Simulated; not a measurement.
# KCaF3: freezing in a mode, part 4 of 4

Aim: for KCaF3, freeze in mode 11 at growing amplitude.

DFT PBE, scalar-relativistic, plane waves, PAW. Earlier steps stand in the parts before.

## (19) Variant: ecutwfc 51.4 Ry, preconditioner ldos

input.yaml

```yaml
crystal:
  lattice:
    - [4.4780305523, 0.0, 0.0]
    - [0.0, 4.4780305523, 0.0]
    - [0.0, 0.0, 8.9560611045]
  atoms:
    - { symbol: K, position: [0.5, 0.4999996566, 0.25] }
    - { symbol: K, position: [0.5, 0.4999996566, 0.75] }
    - { symbol: Ca, position: [0.0, 2.255e-07, 0.0] }
    - { symbol: Ca, position: [0.0, 2.255e-07, 0.5] }
    - { symbol: F, position: [0.0, 0.500000167, 0.5] }
    - { symbol: F, position: [0.0, 0.500000167, 0.0] }
    - { symbol: F, position: [0.0, -0.0033496228, 0.25] }
    - { symbol: F, position: [0.0, -0.0033496228, 0.75] }
    - { symbol: F, position: [0.5, 0.0033496868, 0.5] }
    - { symbol: F, position: [0.5, 0.0033496868, 0.0] }
basis:
  ecutwfc: "51.4 Ry"
kpoints:
  mp_grid: { grid: [6, 6, 4] }
hamiltonian:
  xc: pbe
scf:
  occupations: { method: gaussian, width: 0.05 }
  mixing: { preconditioner: ldos }
output:
  forces: true
  eigenvalues: true
  stress: true
```

On the command line:

```bash
$ dft run input.yaml --threads 2 --pin off --max-ram 5120MiB --backend cpu --events-out ev --progress --plain --runs-dir out
```

Standard output:

```text
Warning: RAYON_NUM_THREADS=2 ignored (pool sized by the plan → 2); use --threads N
Engine: dft, aarch64-unknown-linux-gnu
Pseudopotentials: kind: paw
Pseudopotential: K, paw, valence charge 9, recommended cutoff 420 eV (normal), K.paw
Pseudopotential: Ca, paw, valence charge 10, recommended cutoff 420 eV (normal), Ca.paw
Pseudopotential: F, paw, valence charge 7, recommended cutoff 420 eV (normal), F.paw
Functional definition: PBE
  parameter kappa = 0.804
  parameter beta = 0.06672455060314922
  exchange = pbe_x(kappa = kappa, mu = beta*pi^2/3)
  correlation = pbe_c(beta = beta)
Crystal: 10 atoms, lattice volume = 179.594 Å³
Basis set: ecut = 699.3326265218916 eV, 7555 PW (Γ), exchange–correlation on 80×80×160 points (8 copies of the dense FFT grid, shifted against one another)
Bands: 50, of which v1, the nominal top of the filled ones, is band 40 counted from 1 (39 counted from 0)
Symmetry: 8 space group operations
Space group: P-4m2 (ITA 115), of the structure as read, at distance tolerance 5.6e-5 Å
k-points: 48 of 144 (time reversal used)
Non-local potential: K, projectors of the file, l = 0: 3, l = 1: 2, l = 2: 2
Non-local potential: Ca, projectors of the file, l = 0: 3, l = 1: 2, l = 2: 2
Non-local potential: F, projectors of the file, l = 0: 2, l = 1: 2, l = 2: 1
PAW form: soft (Blöchl's): semilocal exchange-correlation on the pseudo side does not see the compensation charge
PAW one-centre angular grid: K, 110 points (default); XC on 64 Gauss nodes
PAW one-centre angular grid: Ca, 110 points (default); XC on 64 Gauss nodes
PAW one-centre angular grid: F, 110 points (default); XC on 64 Gauss nodes
Initial density: superposition of atomic densities (neutral atoms: chi_scale 0, normalization atom), corrected by the library's trained network
Initial wavefunctions: pseudopotential atomic-orbital guess
Functional: x = pbe(κ = 0.804, μ = 0.2195149727645171), c = pbe(β = 0.06672455060314922)
SCF iter   1: F=—  HF=-11577.198158 eV  |F-HF|=—  |Δ(HF+E_count)|=         —  Δρ=6.52e-4  dr2=2.59e-4  ethr=1.77e-3  ⟨swp⟩=10.6  Hψ=11740  notcnv=0  defer=2
SCF iter   2: F=—  HF=-11577.200628 eV  |F-HF|=—  |Δ(HF+E_count)|=   2.47e-3  Δρ=1.04e-3  dr2=1.25e-3  ethr=3.24e-7  ⟨swp⟩=3.6  Hψ=5889  notcnv=0  defer=12
SCF iter   3: F=—  HF=-11577.200280 eV  |F-HF|=—  |Δ(HF+E_count)|=   3.48e-4  Δρ=1.36e-4  dr2=1.79e-5  ethr=3.24e-7  ⟨swp⟩=2.0  Hψ=4033  notcnv=0  defer=11
SCF iter   4: F=—  HF=-11577.200069 eV  |F-HF|=—  |Δ(HF+E_count)|=   2.11e-4  Δρ=1.78e-5  dr2=3.39e-7  ethr=2.24e-8  ⟨swp⟩=2.0  Hψ=4205  notcnv=0  defer=6
automatic band count: iteration 4 solves 49 bands in place of 50: the levels show a gap, and the empty bands left out lie too high to hold charge; the band table lists the bands solved (type scf.n_extra_bands for more)
iter 5 did not close the SCF: its close was put off for the readings that it lacked (scf_convergence_deferred on its scf_iter line)
SCF iter   5: F=-11577.200068 eV  HF=-11577.200068 eV  |F-HF|=2.51e-8  |Δ(HF+E_count)|=   2.74e-9  Δρ=5.56e-6  dr2=4.10e-8  ethr=4.23e-10  ⟨swp⟩=2.0  Hψ=4053  notcnv=0  defer=6
SCF iter   6: F=-11577.200068 eV  HF=-11577.200068 eV  |F-HF|=4.91e-9  |Δ(HF+E_count)|=   3.45e-9  Δρ=2.60e-6  dr2=7.35e-9  ethr=5.12e-11  ⟨swp⟩=5.5  Hψ=9901  notcnv=0
SCF 1 converged in 6 iterations: F = -11577.200068 eV  dr2 = 7.35e-9
SCF converged after 6 iterations
Free energy (F): -11577.200068 eV
Harris-Foulkes:  -11577.200068 eV  (|F-HF|=4.91e-9)
Internal energy: -11577.200068 eV  (E = F + TS)
E sigma→0 (E₀):  -11577.200068 eV
Fermi energy:    4.257057 eV
--- Per-component energies (eV) ---
  E_band       = -730.028428
  E_kinetic    = 2307.942020
  E_local      = -6485.330584  (includes V_loc(G=0)·N_el)
  E_nonlocal   = 592.649199
  E_hartree    = 2365.093633
  E_xc         = -1029.218907
  E_vxc        = -1292.828145  (∫ρ·V_xc dr)
  E_paw        = -4483.253441  (= ΣΔE_a)
  E_vpaw       = -582.647719  (= ΣTr[D̂ρ^β])
  E_aug_tail   = 0.000876  (compensation charges beyond the density's cutoff)
  E_ewald      = -4845.082864
  E_smearing   = -0.000000  (= −TS)
  E_closure    = 0.000000  (closes the sum)
  Σ components = -11577.200068   (vs F -11577.200068, Δ=0.00e0)
--- Forces (eV/Å), atoms counted from 1 ---
  atom   1  K      0.00000000     0.00000224     0.00000000
  atom   2  K      0.00000000     0.00000224     0.00000000
  atom   3  Ca    -0.00000000    -0.00000627     0.00000000
  atom   4  Ca     0.00000000    -0.00000627     0.00000000
  atom   5  F      0.00000000    -0.00000075     0.00000000
  atom   6  F      0.00000000    -0.00000075     0.00000000
  atom   7  F      0.00000000     0.00487865     0.00000000
  atom   8  F      0.00000000     0.00487865     0.00000000
  atom   9  F      0.00000000    -0.00487446    -0.00000000
  atom  10  F      0.00000000    -0.00487446    -0.00000000
  max |Σ_I F_I| component: 1.18e-6 eV/Å
--- Stress (GPa, compression-positive) ---
       -0.034164       0.000000       0.000000
        0.000000      -0.031429       0.000000
        0.000000       0.000000      -0.034177
  P = ⅓ Tr σ = -0.0333 GPa (-0.333 kbar)
--- Band table (eV; the first three rows and the last of 48) ---
  k-point 0: bands = ["-34.3073", "-34.3025", "-25.5252", "-25.5220", "-18.3985", "-18.0138", "-17.9844", "-17.9061", "-17.9059", "-17.9036", "-15.4512", "-15.4512", "-15.4511", "-15.4465", "-15.4464", "-14.7305", "-9.0006", "-8.9804", "-8.9804", "-8.9804", "-8.9729", "-8.9729", "-0.2680", "0.3055", "0.3055", "0.3056", "0.3622", "0.4099", "0.4101", "0.5663", "0.5675", "0.6817", "0.8010", "0.8012", "0.8012", "0.9392", "0.9392", "1.0069", "1.0069", "1.0071", "7.3353", "9.3985", "10.0170", "10.0838", "10.0843", "10.0843", "10.2764", "10.2767", "10.4399"]
  k-point 1: bands = ["-34.3066", "-34.3032", "-25.5247", "-25.5224", "-18.3430", "-18.0513", "-17.9827", "-17.9501", "-17.9056", "-17.9040", "-15.4505", "-15.4505", "-15.4472", "-15.4471", "-15.3332", "-14.8269", "-8.9977", "-8.9834", "-8.9793", "-8.9793", "-8.9740", "-8.9740", "-0.1565", "0.2497", "0.3133", "0.3135", "0.3790", "0.3791", "0.4184", "0.6181", "0.6194", "0.6992", "0.7750", "0.7775", "0.7853", "0.8716", "0.9464", "0.9464", "0.9933", "0.9936", "7.5361", "8.8244", "10.1278", "10.1800", "10.1802", "10.3606", "10.3765", "10.3773", "10.3794"]
  k-point 2: bands = ["-34.3049", "-34.3049", "-25.5236", "-25.5236", "-18.1991", "-18.1991", "-17.9762", "-17.9762", "-17.9048", "-17.9048", "-15.4488", "-15.4488", "-15.4488", "-15.4488", "-15.0698", "-15.0698", "-8.9905", "-8.9905", "-8.9767", "-8.9767", "-8.9766", "-8.9766", "0.0784", "0.0784", "0.3380", "0.3380", "0.3381", "0.3381", "0.6015", "0.6015", "0.7073", "0.7073", "0.7091", "0.7091", "0.7419", "0.7419", "0.9667", "0.9667", "0.9668", "0.9668", "8.0796", "8.0796", "10.2436", "10.2436", "10.4281", "10.4281", "10.4290", "10.4290", "10.4979"]
  k-point 47: bands = ["-34.2953", "-34.2953", "-25.5176", "-25.5176", "-18.3970", "-18.3970", "-18.3969", "-18.3969", "-18.1905", "-18.1905", "-15.0630", "-15.0630", "-14.7266", "-14.7266", "-14.7264", "-14.7264", "-9.0242", "-9.0242", "-9.0241", "-9.0241", "-8.9984", "-8.9984", "-0.4294", "-0.4294", "-0.1582", "-0.1582", "-0.1169", "-0.1169", "0.1115", "0.1115", "0.1124", "0.1124", "0.2427", "0.2427", "1.0046", "1.0046", "1.0049", "1.0049", "1.1736", "1.1736", "10.6826", "10.6826", "10.7867", "10.7867", "10.7886", "10.7886", "10.8211", "10.8211", "11.4256"]
```

It took 35 s on 2 threads of Arm Neoverse V1, shared host; peak memory 0.92 GiB.

| run | ending | energy change | pressure (GPa) | gap (eV) | force (eV/Å) | cycles | time |
| --- | --- | --- | --- | --- | --- | --- | --- |
| step 18 | converged | 0 | 0.0 | 6.16 | 0.00 | 7 | 19 s |
| variant | converged | -3.3 meV/atom | 0.0 | 6.16 | 0.00 | 6 | 35 s |

Changing the cutoff and mixing moves the energy by -3.3 meV/atom. More plane waves (699.333 against 420 eV) lower the energy, so the reference carries about that much basis error. Cost: 6 SCF cycles against 7, 35 s against 19 s.

## (20) The scan collected

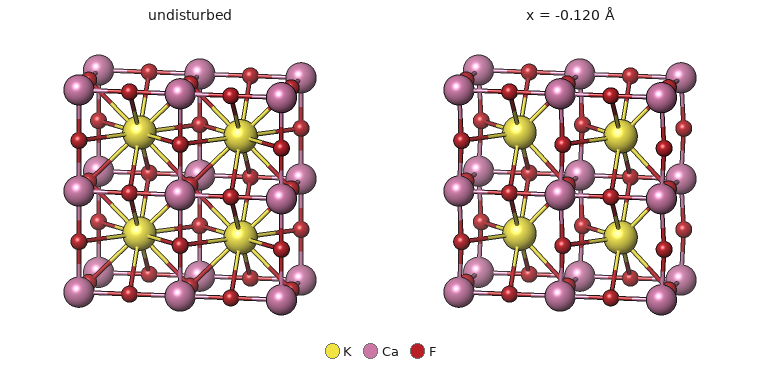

The undisturbed cell and the costliest point of the scan, at one scale, with neighbouring cells.

All points in order; energies are free energies above the reference cell:

| x (Å) | ΔE (meV/cell) | force along the mode (eV/Å) | pressure (GPa) | gap on the mesh (eV) |
| --- | --- | --- | --- | --- |
| -0.120 | 9.9 | 0.175 | -0.1 | 6.15 |
| -0.060 | 2.4 | 0.080 | -0.1 | 6.15 |
| 0.000 | 0.0 | 0.000 | 0.0 | 6.16 |
| 0.015 | 0.1 | -0.019 | 0.0 | 6.16 |
| 0.030 | 0.6 | -0.039 | 0.0 | 6.16 |
| 0.045 | 1.3 | -0.059 | 0.0 | 6.15 |
| 0.075 | 3.7 | -0.102 | -0.1 | 6.15 |
| 0.090 | 5.4 | -0.125 | -0.1 | 6.15 |
| 0.105 | 7.5 | -0.149 | -0.1 | 6.15 |

Not run, since symmetry makes them alike: 0.120 repeats -0.120, -0.090 repeats 0.090, 0.060 repeats -0.060, -0.030 repeats 0.030. Energy, pressure and gap are the same there.

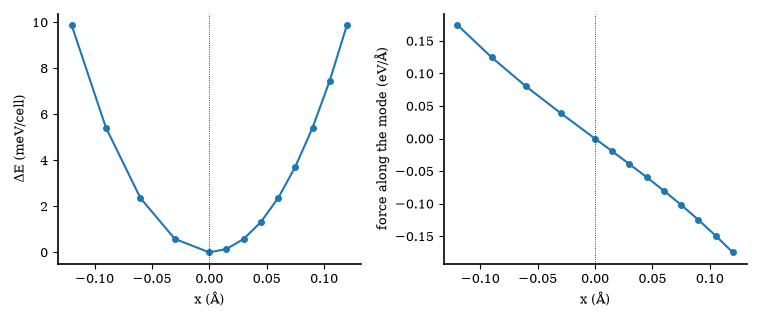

ΔE and force along the mode along the scan; points alike by symmetry are filled in.

## (21) Summary of results

The summary covers parts 1 to 4.

```
                                                                                                                                quantity                                                                                              value
                                                                                                         harmonic wavenumber of the mode                                                                                            68 cm⁻¹
                                                                                      the same from the force at an amplitude of 0.015 Å                                                                                            68 cm⁻¹
                                                                                                step 6, run with xc lda (against step 5)  converged; the pressure goes from -0.1 to -5.3 GPa; the gap on the mesh goes from 6.15 to 5.81 eV
step 8, run with mp_grid.grid [8, 8, 5], occupations.method tetrahedron, accuracy low, ecutwfc left out, width left out (against step 7)                                                                                       0.0 meV/atom
                                                                        step 10, run with mp_grid.shift [0.5, 0.5, 0.5] (against step 9)                                        0.0 meV/atom; the gap on the mesh goes from 6.16 to 6.41 eV
                                      step 12, run with pseudopotentials.kind nc, spin_polarized true, spin_orbit true (against step 11)                                                                                            refused
                                                                   step 15, run with ecutwfc 40.4 Ry, n_extra_bands 32 (against step 14)                                                                                      -2.9 meV/atom
                                                  step 17, run with symmetry.detect false, xc pbesol, ecutwfc left out (against step 16)   converged; the pressure goes from 0.0 to -2.3 GPa; the gap on the mesh goes from 6.15 to 6.05 eV
```

**Reading.** The force at the smallest amplitude gives 68 cm⁻¹ against 68 cm⁻¹ from the phonon run, so the curve is close to a parabola there. The undisturbed cell stays the lowest of the sampled points. The gap on the mesh stays between 6.15 and 6.16 eV.
